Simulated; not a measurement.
# Optical absorption of selenium by PBE, r²SCAN and PBEsol

Selenium (Se) in the trigonal space group P3₁21, a = 4.366 Å and c = 4.954 Å. The same cell was run with PBE, r²SCAN and PBEsol on 9 × 9 × 7 k-points with the bands interpolated in between, for independent particles. The plot shows ε₂ for a field along the optic axis.

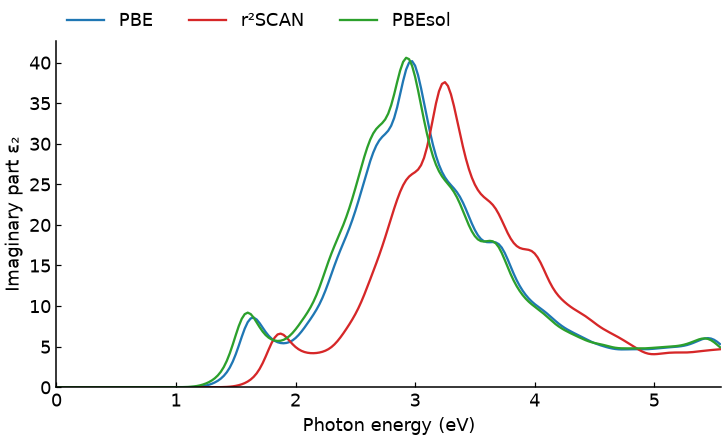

| functional | smallest vertical gap (eV) | ε∞, field along the optic axis | one peak of ε₂ (eV) |
| --- | --- | --- | --- |
| PBE | 1.22 | 15.32 | 3.0 |
| r²SCAN | 1.48 | 13.17 | 3.2 |
| PBEsol | 1.16 | 15.94 | 2.9 |

r²SCAN opens the widest vertical gap, 1.48 eV, 0.32 eV more than PBEsol, and has the lowest ε∞. Moved up by 0.35 eV, the curve of PBEsol stays within 13 % of the tallest peak from that of r²SCAN. Local fields are left out. All of these functionals as a rule give too small a gap.

Unless a measurement is named, the values are calculated.

Wall times of the underlying runs (SCF, optical response and bands, Se, 3 atoms, k-mesh 6×6×5, dense mesh 9×9×7), all on 4 threads of Arm Neoverse V2, shared host:

| level | cutoff | wall time |
| --- | --- | --- |
| PBEsol | 420 eV | 40 s |
| r2SCAN | 500 eV | 61 s |
| PBE | 420 eV | 40 s |
